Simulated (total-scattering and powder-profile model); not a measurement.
# What X-rays and neutrons weigh differently in TiAs

TiAs in the hexagonal space group P6₃/mmc, a = 3.680 Å and c = 6.024 Å (computed by DFT). Both functions were computed from this structure, cut at Q = 27 Å⁻¹.

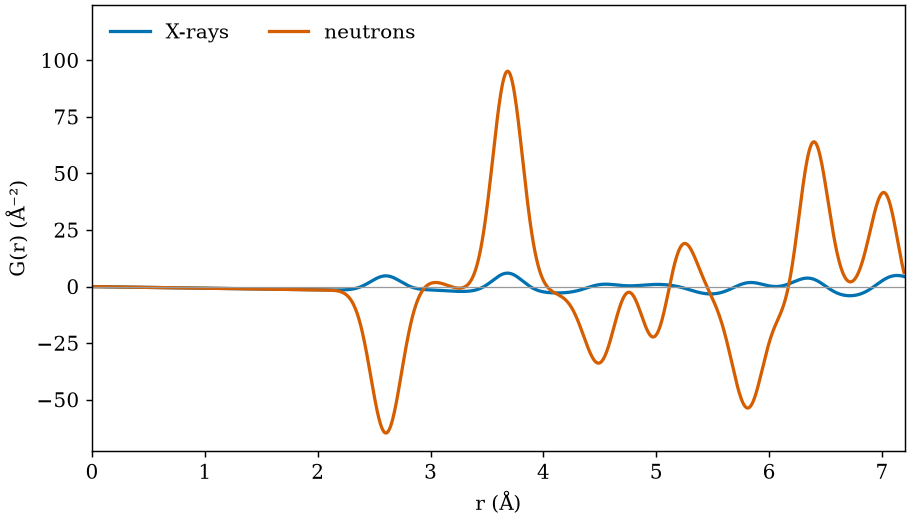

Every pair of atoms contributes at the same distance to both curves, but not with the same weight, since it counts by the product of what both atoms scatter. As–As pairs, nearest at 3.68 Å, have a weight of 1.44 with X-rays and 17.54 with neutrons (1 would be a pair of average scatterers). X-rays weigh atoms by their electrons (As 33 and Ti 22), neutrons by nuclear scattering lengths (As 6.6 fm and Ti −3.4 fm).
